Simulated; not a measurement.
## TaN: geometry relaxation (part 1 of 2)

- system: TaN (P6/mmm, 6 atoms in the cell)
- method: DFT, r2SCAN, plane waves, PAW, no spin polarisation

The structure derives from an entry of the Crystallography Open Database. Figures and captions count atoms from 1; the log counts them from 0 in places.

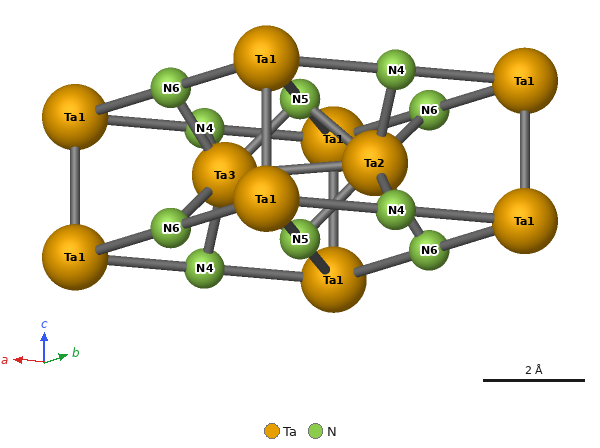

The structure as given in the input (ball-and-stick view of the cell of the calculation, seen at an oblique angle; atoms are numbered from 1 in the order of the input).

## Input file
```yaml
crystal:
  lattice:
    - [5.356250513, 0.0, 0.0]
    - [-2.6781252565, 4.6386490133, 0.0]
    - [0.0, 0.0, 2.9460930637]
  atoms:
    - { symbol: Ta, position: [0.0, 0.0, 0.0] }
    - { symbol: Ta, position: [0.3333333333, 0.6666666667, 0.5] }
    - { symbol: Ta, position: [0.6666666667, 0.3333333333, 0.5] }
    - { symbol: "N", position: [0.5, 0.0, 0.0] }
    - { symbol: "N", position: [0.5, 0.5, 0.0] }
    - { symbol: "N", position: [0.0, 0.5, 0.0] }
basis:
  ecutwfc: 500
kpoints:
  mp_grid: { grid: [6, 6, 8] }
hamiltonian:
  xc: r2scan
scf:
  occupations: { method: gaussian, width: 0.1 }
  mixing: { algorithm: msr1, beta: 0.7, ndim: 2 }
output:
  forces: true
  eigenvalues: true
  stress: true
relax:
  adjacent_minimum: "off"
  f_tol: 0.01
  max_steps: 30
  cell: { stress_tol: 0.1, fix: [volume] }
```

Run as:
```bash
dft run input.yaml --threads 1 --pin off --max-ram 2560MiB --backend cpu --events-out ev --progress --plain --runs-dir out
```

## What the program printed
```
The last accepted step is kept in [file] (removed where the run ends without a failure and the disk answers)
Engine: dft, aarch64-unknown-linux-gnu
Pseudopotentials: kind: paw
Pseudopotential: Ta, paw, valence charge 13, recommended cutoff 500 eV (meta_gga), Ta.paw
Pseudopotential: N, paw, valence charge 5, recommended cutoff 500 eV (meta_gga), N.paw
Functional definition: r2SCAN
  parameter k0 = 0.174
  parameter k1 = 0.065
  parameter a1 = 4.9479
  exchange = r2scan_x(k0 = k0, k1 = k1, a1 = a1)
  correlation = r2scan_c
Crystal: 6 atoms, lattice volume = 73.198 Å³
Basis set: ecut = 500 eV, 1895 PW (Γ), exchange–correlation on 160×160×96 points (64 copies of the dense FFT grid, shifted against one another)
Bands: 33, of which v1, the nominal top of the filled ones, is band 27 counted from 1 (26 counted from 0)
Symmetry: 24 space group operations
Space group: P6/mmm (ITA 191), of the structure as read, at distance tolerance 4.2e-5 Å
k-points: 35 of 288
Non-local potential: Ta, projectors of the file, l = 0: 3, l = 1: 2, l = 2: 2, l = 3: 1
Non-local potential: N, projectors of the file, l = 0: 2, l = 1: 2, l = 2: 1
PAW form: soft (Blöchl's): semilocal exchange-correlation on the pseudo side does not see the compensation charge
PAW frozen core: Ta, regenerated for the run's functional (the file was generated under x = pbe(κ = 0.804, μ = 0.2195149727645171), c = pbe(β = 0.06672455060314922))
PAW frozen core: N, regenerated for the run's functional (the file was generated under x = pbe(κ = 0.804, μ = 0.2195149727645171), c = pbe(β = 0.06672455060314922))
PAW one-centre angular grid: Ta, 590 points (default); XC on 160 Gauss nodes
PAW one-centre angular grid: N, 302 points (default); XC on 160 Gauss nodes
Initial density: superposition of atomic densities (neutral atoms: chi_scale 0, normalization atom), corrected by the library's trained network
Initial wavefunctions: pseudopotential atomic-orbital guess
Functional: x = r2scan, c = r2scan; τ floored in thin density (d = 2e-4 eV/Å³)
SCF iter   1: F=—  HF=-30992.317592 eV  |F-HF|=—  |Δ(HF+E_count)|=         —  Δρ=1.38e-2  dr2=1.92e-1  dr2_τ=3.94e-1  ethr=1.77e-3  ⟨swp⟩=5.3  Hψ=4711  notcnv=0
preconditioner: auto → Kerker (q_TF=auto, 2.593 Å⁻¹)  [metal: Δε(μ)=0.056 eV  Ē_g=9.460 eV  σ=0.100 eV  W_gap=0.29  n_scr=26 (ndim 2)  ℏωp=23.8 eV  f_vac=0.000  D(μ)=1.08/eV (n_scr^D=6)]
SCF iter   2: F=—  HF=-30992.463087 eV  |F-HF|=—  |Δ(HF+E_count)|=   1.45e-1  Δρ=5.82e-3  dr2=1.35e-2  dr2_τ=6.55e-3  ethr=3.56e-4  ⟨swp⟩=2.0  Hψ=2129  notcnv=0  defer=44
SCF iter   3: F=—  HF=-30992.468715 eV  |F-HF|=—  |Δ(HF+E_count)|=   5.63e-3  Δρ=2.03e-3  dr2=3.28e-3  dr2_τ=3.37e-4  ethr=2.51e-5  ⟨swp⟩=2.5  Hψ=1664  notcnv=0  defer=44
SCF iter   4: F=—  HF=-30992.469221 eV  |F-HF|=—  |Δ(HF+E_count)|=   5.06e-4  Δρ=6.44e-4  dr2=3.92e-4  dr2_τ=1.31e-4  ethr=6.08e-6  ⟨swp⟩=2.0  Hψ=1580  notcnv=0  defer=44
SCF iter   5: F=—  HF=-30992.469196 eV  |F-HF|=—  |Δ(HF+E_count)|=   2.46e-5  Δρ=2.77e-4  dr2=8.92e-5  dr2_τ=1.87e-5  ethr=7.25e-7  ⟨swp⟩=2.0  Hψ=1636  notcnv=0  defer=44
SCF iter   6: F=—  HF=-30992.469199 eV  |F-HF|=—  |Δ(HF+E_count)|=   2.51e-6  Δρ=1.28e-4  dr2=1.61e-5  dr2_τ=5.70e-7  ethr=1.65e-7  ⟨swp⟩=2.0  Hψ=1553  notcnv=0  defer=46
SCF iter   7: F=—  HF=-30992.469202 eV  |F-HF|=—  |Δ(HF+E_count)|=   3.07e-6  Δρ=7.62e-5  dr2=4.89e-6  dr2_τ=6.75e-7  ethr=2.97e-8  ⟨swp⟩=2.0  Hψ=1570  notcnv=0  defer=47
SCF iter   8: F=—  HF=-30992.469202 eV  |F-HF|=—  |Δ(HF+E_count)|=   5.33e-8  Δρ=4.25e-5  dr2=1.54e-6  dr2_τ=3.40e-7  ethr=9.06e-9  ⟨swp⟩=2.0  Hψ=1635  notcnv=0  defer=47
SCF iter   9: F=—  HF=-30992.469202 eV  |F-HF|=—  |Δ(HF+E_count)|=   1.86e-7  Δρ=1.80e-5  dr2=2.62e-7  dr2_τ=2.52e-8  ethr=2.85e-9  ⟨swp⟩=2.0  Hψ=1603  notcnv=0  defer=47
SCF iter  10: F=-30992.469202 eV  HF=-30992.469202 eV  |F-HF|=1.09e-8  |Δ(HF+E_count)|=   1.72e-8  Δρ=7.50e-6  dr2=6.35e-8  dr2_τ=2.65e-9  ethr=1.85e-10  ⟨swp⟩=9.9  Hψ=4395  notcnv=0
SCF 1 converged in 10 iterations: F = -30992.469202 eV  dr2 = 6.35e-8
  greatest PAW one-centre occupation: 0.998 electrons in one spin orbital (limit 2), on the Ta atom at site 2 (counted from 0), in its partial waves of l = 0
relax step   1: F+E_penalty+E_count = -30992.46920168 eV  Δ(F+E_penalty+E_count) = +0.000e0 eV  max|allowed force component| = 1.311e-17 eV/Å  Δτ_max = 0.0000 Å  P = -15.947 GPa  Ω = 73.198 Å³  fix = [volume]  reactions: volume -15.947 GPa  (10 SCF iters, dr2 threshold 1.00e-7 eV, accepted)
Basis set: ecut = 500 eV, 1883 PW (Γ), exchange–correlation on 160×160×96 points (64 copies of the dense FFT grid, shifted against one another)
Initial density: handed on by an earlier stage of this run
Initial wavefunctions: those handed on with the density
iter 1 solved again at ethr=3.10e-6 eV; its pass at ethr=3.10e-3 eV (dr2=1.67e-3 eV) is discarded
SCF iter   1: F=—  HF=-30992.467058 eV  |F-HF|=—  |Δ(HF+E_count)|=         —  Δρ=1.25e-3  dr2=1.66e-3  dr2_τ=3.30e-3  ethr=3.10e-6  ⟨swp⟩=2.5  Hψ=6609  notcnv=0
preconditioner: auto → Kerker (q_TF=auto, 2.593 Å⁻¹)  [metal: Δε(μ)=0.040 eV  Ē_g=9.391 eV  σ=0.100 eV  W_gap=0.22  n_scr=26 (ndim 2)  ℏωp=23.8 eV  f_vac=0.000  D(μ)=1.31/eV (n_scr^D=6)]
SCF iter   2: F=—  HF=-30992.468894 eV  |F-HF|=—  |Δ(HF+E_count)|=   1.84e-3  Δρ=3.68e-4  dr2=1.04e-4  dr2_τ=4.72e-5  ethr=3.08e-6  ⟨swp⟩=2.0  Hψ=1923  notcnv=0
SCF iter   3: F=—  HF=-30992.468925 eV  |F-HF|=—  |Δ(HF+E_count)|=   3.07e-5  Δρ=1.73e-4  dr2=2.91e-5  dr2_τ=3.63e-6  ethr=1.92e-7  ⟨swp⟩=2.1  Hψ=1606  notcnv=0
SCF iter   4: F=—  HF=-30992.468925 eV  |F-HF|=—  |Δ(HF+E_count)|=   1.88e-7  Δρ=7.69e-5  dr2=5.54e-6  dr2_τ=1.13e-6  ethr=5.40e-8  ⟨swp⟩=2.1  Hψ=1618  notcnv=0
SCF iter   5: F=—  HF=-30992.468925 eV  |F-HF|=—  |Δ(HF+E_count)|=   2.50e-7  Δρ=4.07e-5  dr2=1.54e-6  dr2_τ=2.85e-7  ethr=1.03e-8  ⟨swp⟩=2.0  Hψ=1676  notcnv=0
SCF iter   6: F=-30992.468925 eV  HF=-30992.468925 eV  |F-HF|=8.34e-8  |Δ(HF+E_count)|=   2.16e-8  Δρ=2.04e-5  dr2=3.27e-7  dr2_τ=4.76e-8  ethr=1.11e-9  ⟨swp⟩=7.2  Hψ=4893  notcnv=0
SCF 2 converged in 6 iterations: F = -30992.468925 eV  dr2 = 3.27e-7
relax step   2: F+E_penalty+E_count = -30992.46892467 eV  Δ(F+E_penalty+E_count) = +2.770e-4 eV  max|allowed force component| = 1.297e-17 eV/Å  Δτ_max = 0.0000 Å  P = -15.175 GPa  Ω = 73.198 Å³  energy of the carried Pulay correction = -1.347e-5 eV  fix = [volume]  (6 SCF iters, dr2 threshold 6.00e-7 eV, rejected (line search))
iter 1 solved again at ethr=7.00e-7 eV; its pass at ethr=3.10e-3 eV (dr2=3.78e-4 eV) is discarded
SCF iter   1: F=—  HF=-30992.470313 eV  |F-HF|=—  |Δ(HF+E_count)|=         —  Δρ=6.47e-4  dr2=4.28e-4  dr2_τ=8.99e-4  ethr=7.00e-7  ⟨swp⟩=3.1  Hψ=6287  notcnv=0
preconditioner: auto → Kerker (q_TF=auto, 2.593 Å⁻¹)  [metal: Δε(μ)=0.066 eV  Ē_g=9.378 eV  σ=0.100 eV  W_gap=0.36  n_scr=26 (ndim 2)  ℏωp=23.8 eV  f_vac=0.000  D(μ)=1.22/eV (n_scr^D=6)]
SCF iter   2: F=—  HF=-30992.470826 eV  |F-HF|=—  |Δ(HF+E_count)|=   5.13e-4  Δρ=1.87e-4  dr2=2.66e-5  dr2_τ=1.26e-5  ethr=7.00e-7  ⟨swp⟩=2.0  Hψ=1925  notcnv=0
SCF iter   3: F=—  HF=-30992.470829 eV  |F-HF|=—  |Δ(HF+E_count)|=   3.57e-6  Δρ=8.86e-5  dr2=7.33e-6  dr2_τ=9.29e-7  ethr=4.94e-8  ⟨swp⟩=2.1  Hψ=1590  notcnv=0
SCF iter   4: F=—  HF=-30992.470829 eV  |F-HF|=—  |Δ(HF+E_count)|=   2.22e-7  Δρ=3.98e-5  dr2=1.43e-6  dr2_τ=2.40e-7  ethr=1.36e-8  ⟨swp⟩=2.1  Hψ=1626  notcnv=0
SCF iter   5: F=—  HF=-30992.470833 eV  |F-HF|=—  |Δ(HF+E_count)|=   3.90e-6  Δρ=2.13e-5  dr2=4.09e-7  dr2_τ=6.88e-8  ethr=2.65e-9  ⟨swp⟩=2.0  Hψ=1672  notcnv=0
SCF iter   6: F=—  HF=-30992.470833 eV  |F-HF|=—  |Δ(HF+E_count)|=  9.53e-10  Δρ=1.17e-5  dr2=1.05e-7  dr2_τ=1.75e-8  ethr=7.57e-10  ⟨swp⟩=2.0  Hψ=1676  notcnv=0
SCF iter   7: F=—  HF=-30992.470833 eV  |F-HF|=—  |Δ(HF+E_count)|=  4.40e-10  Δρ=5.57e-6  dr2=2.60e-8  dr2_τ=3.50e-9  ethr=1.95e-10  ⟨swp⟩=2.0  Hψ=1673  notcnv=0
SCF iter   8: F=—  HF=-30992.470833 eV  |F-HF|=—  |Δ(HF+E_count)|=  5.35e-10  Δρ=2.16e-6  dr2=3.75e-9  dr2_τ=5.62e-10  ethr=4.81e-11  ⟨swp⟩=2.0  Hψ=1660  notcnv=0
SCF iter   9: F=—  HF=-30992.470833 eV  |F-HF|=—  |Δ(HF+E_count)|=  8.84e-10  Δρ=1.19e-6  dr2=1.31e-9  dr2_τ=1.57e-10  ethr=6.95e-12  ⟨swp⟩=2.0  Hψ=1680  notcnv=0
SCF iter  10: F=—  HF=-30992.470833 eV  |F-HF|=—  |Δ(HF+E_count)|=  1.13e-10  Δρ=7.46e-7  dr2=4.15e-10  dr2_τ=7.32e-11  ethr=2.42e-12  ⟨swp⟩=2.0  Hψ=1681  notcnv=0
SCF iter  11: F=-30992.470833 eV  HF=-30992.470833 eV  |F-HF|=2.91e-11  |Δ(HF+E_count)|=    0.00e0  Δρ=2.62e-7  dr2=6.48e-11  dr2_τ=9.36e-12  ethr=1.00e-12  ⟨swp⟩=5.2  Hψ=3988  notcnv=0
SCF 3 converged in 11 iterations: F = -30992.470833 eV  dr2 = 6.48e-11
relax step   3: F+E_penalty+E_count = -30992.47083305 eV  Δ(F+E_penalty+E_count) = -1.631e-3 eV  max|allowed force component| = 1.850e-17 eV/Å  Δτ_max = 0.0000 Å  P = -15.582 GPa  Ω = 73.198 Å³  energy of the carried Pulay correction = -6.461e-6 eV  fix = [volume]  reactions: volume -15.582 GPa  (11 SCF iters, accepted)
Initial wavefunctions: pseudopotential atomic-orbital guess (no wavefunctions were taken with the density)
iter 1 solved again at ethr=7.42e-8 eV; its pass at ethr=3.10e-3 eV (dr2=4.01e-5 eV) is discarded
SCF iter   1: F=—  HF=-30992.470852 eV  |F-HF|=—  |Δ(HF+E_count)|=         —  Δρ=1.28e-5  dr2=8.66e-9  dr2_τ=6.64e-8  ethr=7.42e-8  ⟨swp⟩=3.7  Hψ=7922  notcnv=0
eigensolver tolerance schedule: the retry pair's looser diagonalisation over-reported the residual by 4626.92 of it (diagonalisation noise at 0.12 of the residual, at the tolerance the schedule requests for it); recorded, not acted on — ethr = c·dr2/N_el stays at c = 1.0e-1
preconditioner: auto → Kerker (q_TF=auto, 2.593 Å⁻¹)  [metal: Δε(μ)=0.067 eV  Ē_g=9.379 eV  σ=0.100 eV  W_gap=0.36  n_scr=26 (ndim 2)  ℏωp=23.8 eV  f_vac=0.000  D(μ)=1.20/eV (n_scr^D=6)]
SCF iter   2: F=—  HF=-30992.470852 eV  |F-HF|=—  |Δ(HF+E_count)|=   1.57e-7  Δρ=4.30e-6  dr2=1.19e-9  dr2_τ=2.57e-9  ethr=1.60e-11  ⟨swp⟩=3.0  Hψ=2395  notcnv=0
SCF iter   3: F=-30992.470852 eV  HF=-30992.470852 eV  |F-HF|=7.28e-12  |Δ(HF+E_count)|=   2.69e-8  Δρ=3.22e-7  dr2=2.85e-11  dr2_τ=3.49e-11  ethr=1.00e-12  ⟨swp⟩=6.7  Hψ=5029  notcnv=0
SCF 4 converged in 3 iterations: F = -30992.470852 eV  dr2 = 2.85e-11
relax step   4: F+E_penalty+E_count = -30992.47085229 eV  Δ(F+E_penalty+E_count) = -1.923e-5 eV  max|allowed force component| = 3.547e-17 eV/Å  Δτ_max = 0.0000 Å  P = -15.582 GPa  Ω = 73.198 Å³  fix = [volume]  reactions: volume -15.582 GPa  stress off target by 1.02e-2 GPa on what of the cell is left free  SCF on the basis re-selected at this cell (its energy is not comparable with the rows above)  (3 SCF iters)
```

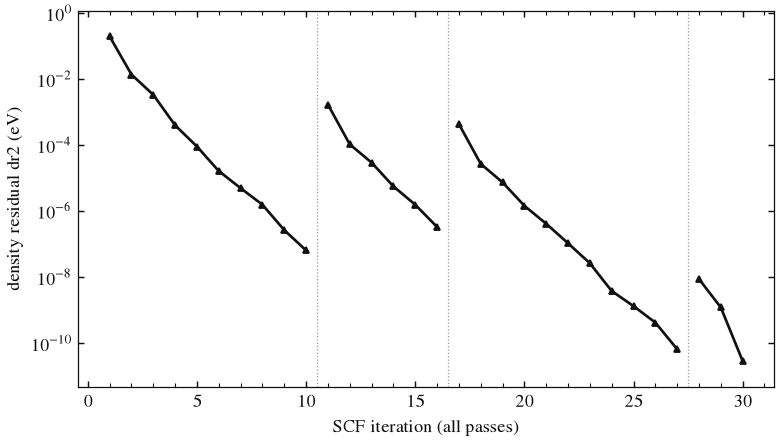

Convergence of the self-consistent field: density residual dr2 against the SCF iteration. The dotted lines part the SCF passes of the relaxation: geometry steps, rejected trials and re-solves on a re-selected basis. The passes take 10, 6, 11 and 3 iterations.

The run behind this (6 atoms in its input) took 54 s (wall time) on one thread of Arm Neoverse V1. The host was shared, and the program was a development build.
